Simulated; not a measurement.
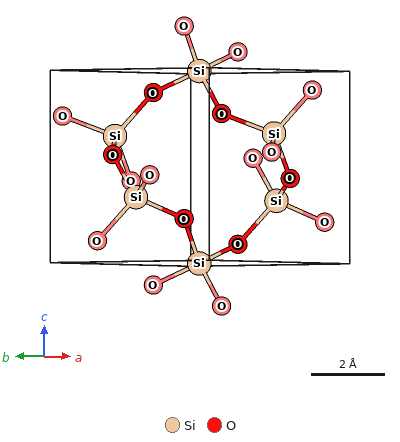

**Figure 1.** The input geometry (ball-and-stick view of the cell of the calculation, seen at an oblique angle; neighbours outside the cell are drawn fainter). An atom can appear more than once, as a periodic image.

# Geometry relaxation of SiO2 (part 1 of 2)

The run: geometry relaxation of SiO2 (P3₂21, 9 atoms in the cell). Method and program: DFT, PBE, plane waves, PAW, no spin polarisation.

The structure derives from a Materials Project entry.

**The input**
```yaml
crystal:
  lattice:
    - [4.7950759883, 0.0, 0.0]
    - [-2.3975379942, 4.152657619, 0.0]
    - [0.0, 0.0, 5.3105560198]
  atoms:
    - { symbol: Si, position: [0.0, 0.4608218282, 0.3333333333] }
    - { symbol: Si, position: [0.5391781718, 0.5391781718, 0.0] }
    - { symbol: Si, position: [0.4608218282, 0.0, 0.6666666667] }
    - { symbol: O, position: [0.1246678781, 0.7175801206, 0.5601240096] }
    - { symbol: O, position: [0.5929122425, 0.8753321219, 0.893457343] }
    - { symbol: O, position: [0.2824198794, 0.4070877575, 0.2267906763] }
    - { symbol: O, position: [0.4070877575, 0.2824198794, 0.7732093237] }
    - { symbol: O, position: [0.8753321219, 0.5929122425, 0.106542657] }
    - { symbol: O, position: [0.7175801206, 0.1246678781, 0.4398759904] }
basis:
  ecutwfc: "700 eV"
kpoints:
  mp_grid: { grid: [6, 6, 4] }
hamiltonian:
  xc: pbe
scf:
  occupations: { method: gaussian, width: 0.02 }
  convergence: { dr2_threshold: 1.0e-09 }
output:
  forces: true
  eigenvalues: true
  stress: true
relax:
  adjacent_minimum: "off"
  f_tol: 0.01
  max_steps: 30
  cell: { stress_tol: 0.1, fix: [volume] }
```

Hardware: 2 threads of Arm Neoverse V2, 24 GiB of memory available, shared host.

Launched with:
```bash
dft run input.yaml --threads 2 --pin off --max-ram 5120MiB --backend cpu --events-out ev --progress --plain --runs-dir out
```

**Log**
```
Engine: dft, aarch64-unknown-linux-gnu
Pseudopotentials: kind: paw
Pseudopotential: Si, paw, valence charge 4, recommended cutoff 420 eV (normal), Si.paw
Pseudopotential: O, paw, valence charge 6, recommended cutoff 420 eV (normal), O.paw
Functional definition: PBE
  parameter kappa = 0.804
  parameter beta = 0.06672455060314922
  exchange = pbe_x(kappa = kappa, mu = beta*pi^2/3)
  correlation = pbe_c(beta = beta)
Crystal: 9 atoms, lattice volume = 105.745 Å³
Basis set: ecut = 700 eV, 4469 PW (Γ), exchange–correlation on 90×90×96 points (8 copies of the dense FFT grid, shifted against one another)
Bands: 33, of which v1, the nominal top of the filled ones, is band 24 counted from 1 (23 counted from 0)
Symmetry: 6 space group operations
Space group: P3221 (ITA 154), of the structure as read, at distance tolerance 4.7e-5 Å
k-points: 24 of 144 (time reversal used)
Non-local potential: Si, projectors of the file, l = 0: 2, l = 1: 2, l = 2: 2
Non-local potential: O, projectors of the file, l = 0: 2, l = 1: 2, l = 2: 1
PAW form: soft (Blöchl's): semilocal exchange-correlation on the pseudo side does not see the compensation charge
PAW one-centre angular grid: Si, 110 points (default); XC on 64 Gauss nodes
PAW one-centre angular grid: O, 110 points (default); XC on 64 Gauss nodes
Initial density: superposition of atomic densities (neutral atoms: chi_scale 0, normalization atom), corrected by the library's trained network
Initial wavefunctions: pseudopotential atomic-orbital guess
Functional: x = pbe(κ = 0.804, μ = 0.2195149727645171), c = pbe(β = 0.06672455060314922)
SCF iter   1: F=—  HF=-5321.965287 eV  |F-HF|=—  |Δ(HF+E_count)|=         —  Δρ=1.40e-3  dr2=4.95e-4  ethr=1.77e-3  ⟨swp⟩=7.0  Hψ=4170  notcnv=0  defer=3
preconditioner: auto → Resta (q_TF=auto, 2.392 Å⁻¹)  ε∞=3.1  [insulator: Δε(μ)=6.224 eV  Ē_g=17.238 eV  σ=0.020 eV  W_gap=1.00  n_scr=22 (ndim 8)  ℏωp=25.0 eV  f_vac=0.077  D(μ)=0.00/eV (n_scr^D=0)  ε∞_Penn≈3.1]
SCF iter   2: F=—  HF=-5321.968197 eV  |F-HF|=—  |Δ(HF+E_count)|=   2.91e-3  Δρ=7.38e-4  dr2=1.41e-4  ethr=1.03e-6  ⟨swp⟩=3.0  Hψ=1950  notcnv=0  defer=79
SCF iter   3: F=—  HF=-5321.968549 eV  |F-HF|=—  |Δ(HF+E_count)|=   3.52e-4  Δρ=2.67e-4  dr2=2.00e-5  ethr=2.93e-7  ⟨swp⟩=2.0  Hψ=1131  notcnv=0  defer=79
SCF iter   4: F=—  HF=-5321.968594 eV  |F-HF|=—  |Δ(HF+E_count)|=   4.50e-5  Δρ=5.16e-5  dr2=1.80e-6  ethr=4.17e-8  ⟨swp⟩=2.0  Hψ=1289  notcnv=0  defer=79
SCF iter   5: F=—  HF=-5321.968688 eV  |F-HF|=—  |Δ(HF+E_count)|=   9.42e-5  Δρ=2.49e-5  dr2=4.03e-7  ethr=3.74e-9  ⟨swp⟩=2.0  Hψ=1145  notcnv=0  defer=79
SCF iter   6: F=—  HF=-5321.968689 eV  |F-HF|=—  |Δ(HF+E_count)|=   7.40e-7  Δρ=2.84e-6  dr2=6.07e-9  ethr=8.41e-10  ⟨swp⟩=2.0  Hψ=1261  notcnv=0  defer=79
SCF iter   7: F=-5321.968689 eV  HF=-5321.968689 eV  |F-HF|=2.91e-11  |Δ(HF+E_count)|=   1.27e-8  Δρ=8.06e-7  dr2=4.86e-10  ethr=2.08e-12  ⟨swp⟩=11.6  Hψ=3944  notcnv=0
SCF 1 converged in 7 iterations: F = -5321.968689 eV  dr2 = 4.86e-10
  greatest PAW one-centre occupation: 0.865 electrons in one spin orbital (limit 2), on the O atom at site 8 (counted from 0), in its partial waves of l = 0
relax step   1: F+E_penalty+E_count = -5321.96868857 eV  Δ(F+E_penalty+E_count) = +0.000e0 eV  max|allowed force component| = 3.587e-1 eV/Å  Δτ_max = 0.0000 Å  P = +11.228 GPa  Ω = 105.745 Å³  fix = [volume]  reactions: volume +11.228 GPa  (7 SCF iters, accepted)
Initial density: handed on by an earlier stage of this run
Initial wavefunctions: those handed on with the density
iter 1 solved again at ethr=7.58e-6 eV; its pass at ethr=3.10e-3 eV (dr2=3.64e-3 eV) is discarded
SCF iter   1: F=—  HF=-5321.993557 eV  |F-HF|=—  |Δ(HF+E_count)|=         —  Δρ=2.29e-3  dr2=3.78e-3  ethr=7.58e-6  ⟨swp⟩=3.1  Hψ=4144  notcnv=0
preconditioner: auto → Resta (q_TF=auto, 2.392 Å⁻¹)  ε∞=3.1  [insulator: Δε(μ)=6.180 eV  Ē_g=17.178 eV  σ=0.020 eV  W_gap=1.00  n_scr=22 (ndim 8)  ℏωp=25.0 eV  f_vac=0.075  D(μ)=0.00/eV (n_scr^D=0)  ε∞_Penn≈3.1]
SCF iter   2: F=—  HF=-5321.992475 eV  |F-HF|=—  |Δ(HF+E_count)|=   1.08e-3  Δρ=1.08e-3  dr2=9.01e-4  ethr=7.58e-6  ⟨swp⟩=2.1  Hψ=1263  notcnv=0
SCF iter   3: F=—  HF=-5321.992231 eV  |F-HF|=—  |Δ(HF+E_count)|=   2.45e-4  Δρ=3.13e-4  dr2=6.84e-5  ethr=1.88e-6  ⟨swp⟩=2.1  Hψ=1208  notcnv=0
SCF iter   4: F=—  HF=-5321.992201 eV  |F-HF|=—  |Δ(HF+E_count)|=   2.97e-5  Δρ=7.68e-5  dr2=4.19e-6  ethr=1.42e-7  ⟨swp⟩=2.0  Hψ=1224  notcnv=0
SCF iter   5: F=—  HF=-5321.992296 eV  |F-HF|=—  |Δ(HF+E_count)|=   9.52e-5  Δρ=1.21e-5  dr2=1.78e-7  ethr=8.73e-9  ⟨swp⟩=2.8  Hψ=1408  notcnv=0
SCF iter   6: F=—  HF=-5321.992296 eV  |F-HF|=—  |Δ(HF+E_count)|=   3.10e-7  Δρ=1.97e-6  dr2=3.59e-9  ethr=3.70e-10  ⟨swp⟩=2.0  Hψ=1205  notcnv=0
SCF iter   7: F=-5321.992296 eV  HF=-5321.992296 eV  |F-HF|=3.39e-10  |Δ(HF+E_count)|=   1.12e-8  Δρ=3.28e-7  dr2=9.29e-11  ethr=2.08e-12  ⟨swp⟩=6.6  Hψ=3661  notcnv=0
SCF 2 converged in 7 iterations: F = -5321.992296 eV  dr2 = 9.29e-11
  greatest PAW one-centre occupation: 0.864 electrons in one spin orbital (limit 2), on the O atom at site 5 (counted from 0), in its partial waves of l = 0
relax step   2: F+E_penalty+E_count = -5321.99229628 eV  Δ(F+E_penalty+E_count) = -2.361e-2 eV  max|allowed force component| = 2.669e-1 eV/Å  Δτ_max = 0.0115 Å  P = +9.970 GPa  Ω = 105.745 Å³  fix = [volume]  reactions: volume +9.970 GPa  (7 SCF iters, accepted)
Basis set: ecut = 700 eV, 4493 PW (Γ), exchange–correlation on 90×90×96 points (8 copies of the dense FFT grid, shifted against one another)
iter 1 solved again at ethr=9.65e-5 eV; its pass at ethr=3.10e-3 eV (dr2=4.63e-2 eV) is discarded
SCF iter   1: F=—  HF=-5322.028821 eV  |F-HF|=—  |Δ(HF+E_count)|=         —  Δρ=8.03e-3  dr2=4.69e-2  ethr=9.65e-5  ⟨swp⟩=3.0  Hψ=4092  notcnv=0
preconditioner: auto → Resta (q_TF=auto, 2.392 Å⁻¹)  ε∞=3.2  [insulator: Δε(μ)=6.022 eV  Ē_g=16.960 eV  σ=0.020 eV  W_gap=1.00  n_scr=22 (ndim 8)  ℏωp=25.0 eV  f_vac=0.068  D(μ)=0.00/eV (n_scr^D=0)  ε∞_Penn≈3.2]
SCF iter   2: F=—  HF=-5322.014171 eV  |F-HF|=—  |Δ(HF+E_count)|=   1.47e-2  Δρ=3.61e-3  dr2=1.06e-2  ethr=9.65e-5  ⟨swp⟩=3.5  Hψ=1477  notcnv=0
SCF iter   3: F=—  HF=-5322.010882 eV  |F-HF|=—  |Δ(HF+E_count)|=   3.29e-3  Δρ=1.02e-3  dr2=7.30e-4  ethr=2.21e-5  ⟨swp⟩=3.0  Hψ=1525  notcnv=0
SCF iter   4: F=—  HF=-5322.010750 eV  |F-HF|=—  |Δ(HF+E_count)|=   1.32e-4  Δρ=2.76e-4  dr2=5.59e-5  ethr=1.52e-6  ⟨swp⟩=2.0  Hψ=1224  notcnv=0
SCF iter   5: F=—  HF=-5322.010754 eV  |F-HF|=—  |Δ(HF+E_count)|=   3.74e-6  Δρ=3.75e-5  dr2=1.75e-6  ethr=1.16e-7  ⟨swp⟩=2.4  Hψ=1379  notcnv=0
SCF iter   6: F=—  HF=-5322.010851 eV  |F-HF|=—  |Δ(HF+E_count)|=   9.69e-5  Δρ=6.44e-6  dr2=4.75e-8  ethr=3.65e-9  ⟨swp⟩=2.0  Hψ=1175  notcnv=0
SCF iter   7: F=—  HF=-5322.010851 eV  |F-HF|=—  |Δ(HF+E_count)|=   1.40e-7  Δρ=1.16e-6  dr2=1.24e-9  ethr=9.89e-11  ⟨swp⟩=2.0  Hψ=1356  notcnv=0
SCF iter   8: F=-5322.010851 eV  HF=-5322.010851 eV  |F-HF|=1.07e-10  |Δ(HF+E_count)|=   4.69e-9  Δρ=2.09e-7  dr2=3.66e-11  ethr=2.08e-12  ⟨swp⟩=5.4  Hψ=2964  notcnv=0
SCF 3 converged in 8 iterations: F = -5322.010851 eV  dr2 = 3.66e-11
  greatest PAW one-centre occupation: 0.864 electrons in one spin orbital (limit 2), on the O atom at site 6 (counted from 0), in its partial waves of l = 0
relax step   3: F+E_penalty+E_count = -5322.01085122 eV  Δ(F+E_penalty+E_count) = -1.855e-2 eV  max|allowed force component| = 5.766e-1 eV/Å  Δτ_max = 0.0396 Å  P = +5.553 GPa  Ω = 105.745 Å³  energy of the carried Pulay correction = -1.463e-18 eV  fix = [volume]  reactions: volume +5.553 GPa  (8 SCF iters, accepted)
iter 1 solved again at ethr=9.10e-6 eV; its pass at ethr=3.10e-3 eV (dr2=4.37e-3 eV) is discarded
SCF iter   1: F=—  HF=-5322.030627 eV  |F-HF|=—  |Δ(HF+E_count)|=         —  Δρ=2.63e-3  dr2=5.83e-3  ethr=9.10e-6  ⟨swp⟩=3.2  Hψ=4289  notcnv=0
preconditioner: auto → Resta (q_TF=auto, 2.392 Å⁻¹)  ε∞=3.2  [insulator: Δε(μ)=6.050 eV  Ē_g=16.993 eV  σ=0.020 eV  W_gap=1.00  n_scr=22 (ndim 8)  ℏωp=25.0 eV  f_vac=0.068  D(μ)=0.00/eV (n_scr^D=0)  ε∞_Penn≈3.2]
SCF iter   2: F=—  HF=-5322.028529 eV  |F-HF|=—  |Δ(HF+E_count)|=   2.10e-3  Δρ=1.15e-3  dr2=1.16e-3  ethr=9.10e-6  ⟨swp⟩=2.8  Hψ=1352  notcnv=0
SCF iter   3: F=—  HF=-5322.028057 eV  |F-HF|=—  |Δ(HF+E_count)|=   4.72e-4  Δρ=1.27e-4  dr2=7.64e-6  ethr=2.42e-6  ⟨swp⟩=2.0  Hψ=1256  notcnv=0
SCF iter   4: F=—  HF=-5322.028032 eV  |F-HF|=—  |Δ(HF+E_count)|=   2.51e-5  Δρ=5.63e-5  dr2=2.14e-6  ethr=1.59e-8  ⟨swp⟩=2.0  Hψ=1358  notcnv=0
SCF iter   5: F=—  HF=-5322.028130 eV  |F-HF|=—  |Δ(HF+E_count)|=   9.81e-5  Δρ=9.86e-6  dr2=1.16e-7  ethr=4.46e-9  ⟨swp⟩=2.0  Hψ=1224  notcnv=0
SCF iter   6: F=—  HF=-5322.028130 eV  |F-HF|=—  |Δ(HF+E_count)|=   1.17e-7  Δρ=1.55e-6  dr2=3.21e-9  ethr=2.43e-10  ⟨swp⟩=2.8  Hψ=1542  notcnv=0
SCF iter   7: F=-5322.028130 eV  HF=-5322.028130 eV  |F-HF|=2.76e-10  |Δ(HF+E_count)|=   4.40e-9  Δρ=3.15e-7  dr2=1.15e-10  ethr=2.08e-12  ⟨swp⟩=7.2  Hψ=3578  notcnv=0
SCF 4 converged in 7 iterations: F = -5322.028130 eV  dr2 = 1.15e-10
  greatest PAW one-centre occupation: 0.864 electrons in one spin orbital (limit 2), on the O atom at site 8 (counted from 0), in its partial waves of l = 0
relax step   4: F+E_penalty+E_count = -5322.02813028 eV  Δ(F+E_penalty+E_count) = -1.728e-2 eV  max|allowed force component| = 1.862e-2 eV/Å  Δτ_max = 0.0097 Å  P = +5.747 GPa  Ω = 105.745 Å³  energy of the carried Pulay correction = -4.878e-19 eV  fix = [volume]  reactions: volume +5.747 GPa  (7 SCF iters, accepted)
iter 1 solved again at ethr=2.24e-7 eV; its pass at ethr=3.10e-3 eV (dr2=1.07e-4 eV) is discarded
SCF iter   1: F=—  HF=-5322.028234 eV  |F-HF|=—  |Δ(HF+E_count)|=         —  Δρ=3.58e-4  dr2=1.17e-4  ethr=2.24e-7  ⟨swp⟩=3.2  Hψ=3573  notcnv=0
preconditioner: auto → Resta (q_TF=auto, 2.392 Å⁻¹)  ε∞=3.2  [insulator: Δε(μ)=6.051 eV  Ē_g=16.995 eV  σ=0.020 eV  W_gap=1.00  n_scr=22 (ndim 8)  ℏωp=25.0 eV  f_vac=0.068  D(μ)=0.00/eV (n_scr^D=0)  ε∞_Penn≈3.2]
SCF iter   2: F=—  HF=-5322.028200 eV  |F-HF|=—  |Δ(HF+E_count)|=   3.42e-5  Δρ=1.76e-4  dr2=2.97e-5  ethr=2.24e-7  ⟨swp⟩=2.0  Hψ=1223  notcnv=0
SCF iter   3: F=—  HF=-5322.028171 eV  |F-HF|=—  |Δ(HF+E_count)|=   2.90e-5  Δρ=2.72e-5  dr2=6.06e-7  ethr=6.19e-8  ⟨swp⟩=2.0  Hψ=1224  notcnv=0
SCF iter   4: F=—  HF=-5322.028265 eV  |F-HF|=—  |Δ(HF+E_count)|=   9.44e-5  Δρ=1.22e-5  dr2=1.23e-7  ethr=1.26e-9  ⟨swp⟩=2.0  Hψ=1311  notcnv=0
SCF iter   5: F=—  HF=-5322.028265 eV  |F-HF|=—  |Δ(HF+E_count)|=   9.09e-9  Δρ=2.71e-6  dr2=6.75e-9  ethr=2.57e-10  ⟨swp⟩=2.0  Hψ=1224  notcnv=0
SCF iter   6: F=-5322.028265 eV  HF=-5322.028265 eV  |F-HF|=2.05e-10  |Δ(HF+E_count)|=   6.99e-9  Δρ=3.48e-7  dr2=1.02e-10  ethr=2.08e-12  ⟨swp⟩=5.9  Hψ=3104  notcnv=0
SCF 5 converged in 6 iterations: F = -5322.028265 eV  dr2 = 1.02e-10
  greatest PAW one-centre occupation: 0.864 electrons in one spin orbital (limit 2), on the O atom at site 7 (counted from 0), in its partial waves of l = 0
relax step   5: F+E_penalty+E_count = -5322.02826496 eV  Δ(F+E_penalty+E_count) = -1.347e-4 eV  max|allowed force component| = 2.140e-3 eV/Å  Δτ_max = 0.0024 Å  P = +5.773 GPa  Ω = 105.745 Å³  energy of the carried Pulay correction = -4.878e-19 eV  fix = [volume]  reactions: volume +5.773 GPa  (6 SCF iters, accepted)
Initial wavefunctions: pseudopotential atomic-orbital guess (no wavefunctions were taken with the density)
iter 1 solved again at ethr=2.26e-7 eV; its pass at ethr=3.10e-3 eV (dr2=1.08e-4 eV) is discarded
SCF iter   1: F=—  HF=-5322.028173 eV  |F-HF|=—  |Δ(HF+E_count)|=         —  Δρ=1.79e-5  dr2=5.68e-9  ethr=2.26e-7  ⟨swp⟩=3.5  Hψ=6626  notcnv=0
eigensolver tolerance schedule: the retry pair's looser diagonalisation over-reported the residual by 19058.04 of it (diagonalisation noise at an unbounded share of the residual, at the tolerance the schedule requests for it); recorded, not acted on — ethr = c·dr2/N_el stays at c = 1.0e-1
SCF iter   2: F=—  HF=-5322.028260 eV  |F-HF|=—  |Δ(HF+E_count)|=   8.65e-5  Δρ=9.07e-6  dr2=2.20e-9  ethr=1.18e-11  ⟨swp⟩=3.2  Hψ=1804  notcnv=0
SCF iter   3: F=-5322.028263 eV  HF=-5322.028263 eV  |F-HF|=7.08e-7  |Δ(HF+E_count)|=   2.76e-6  Δρ=4.07e-6  dr2=2.82e-10  ethr=2.08e-12  ⟨swp⟩=6.0  Hψ=3038  notcnv=0
SCF 6 converged in 3 iterations: F = -5322.028263 eV  dr2 = 2.82e-10
relax step   6: F+E_penalty+E_count = -5322.02826341 eV  Δ(F+E_penalty+E_count) = +1.557e-6 eV  max|allowed force component| = 2.140e-3 eV/Å  Δτ_max = 0.0000 Å  P = +5.772 GPa  Ω = 105.745 Å³  fix = [volume]  reactions: volume +5.772 GPa  stress off target by 5.94e-3 GPa on what of the cell is left free  SCF on the basis re-selected at this cell (its energy is not comparable with the rows above)  (3 SCF iters)
```

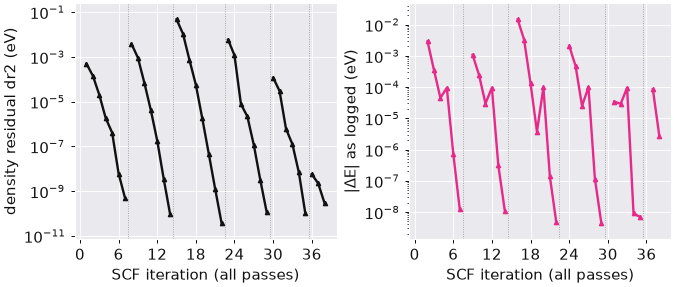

**Figure 2.** Convergence of the self-consistent field: density residual dr2 and size of the energy change against the SCF iteration. The dotted lines part the SCF passes of the relaxation: geometry steps, rejected trials and re-solves on a re-selected basis. The 6 passes take 3 to 8 iterations each, 38 in all.

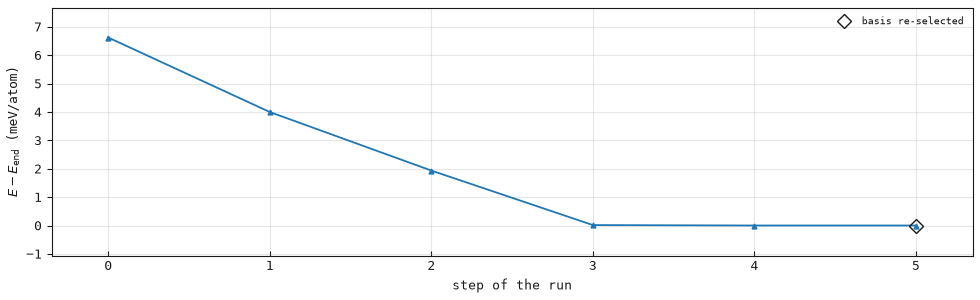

**Figure 3.** Progress of the relaxation, step by step (the first geometry is step 0 here and step 1 in the log).

Timing: the run behind this (9 atoms in its input) took 50 s (wall time) on 2 threads of Arm Neoverse V2. The machine was shared with other jobs. The program was a development build.
